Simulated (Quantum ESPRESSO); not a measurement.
# Se: infrared lines

Selenium (Se, space group P3₁21, No. 152), with a = 3.942 Å and c = 5.118 Å. Zone-centre modes computed with LDA in Quantum ESPRESSO, at the computed lattice constants. Each line is drawn with a width of 4 cm⁻¹, chosen for the plot; the lines are those of transverse modes, and the longitudinal ones of polar modes lie higher.

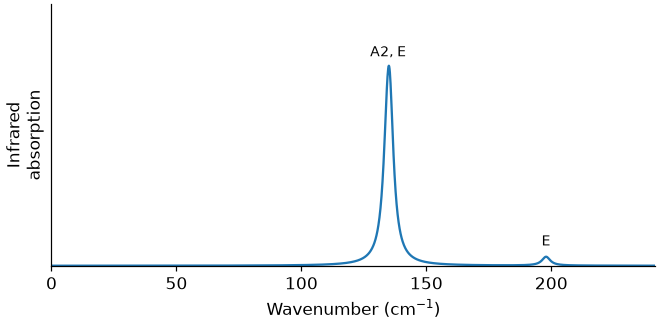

## Read from the plot

1. At which wavenumber is the strongest infrared line?
2. How many lines does the infrared spectrum show, counting those above 3 % of the strongest?

## Answers

1. 135.2 cm⁻¹.
2. Three, although there are 6 optical modes at the zone centre.

Measured cost of this study's runs, whether or not they are used above (LDA, Se, 3 atoms, k-mesh 6×6×6, cutoff 40 Ry), on shared hosts:

| program | run | hardware | wall time |
| --- | --- | --- | --- |
| Quantum ESPRESSO's pw.x | SCF | 4 MPI ranks of Arm Neoverse V2 | 5.4 s |
| Quantum ESPRESSO's ph.x | phonons by linear response | 4 MPI ranks of Arm Neoverse V2 | 3 min |
| Quantum ESPRESSO's dynmat.x | zone-centre modes, IR and Raman | 1 thread of Arm Neoverse V2 | 0.47 s |

Each time is that of one step. Some steps read the files of earlier runs, which need not all be listed here.

[This study's Quantum ESPRESSO runs used version 7.5.]
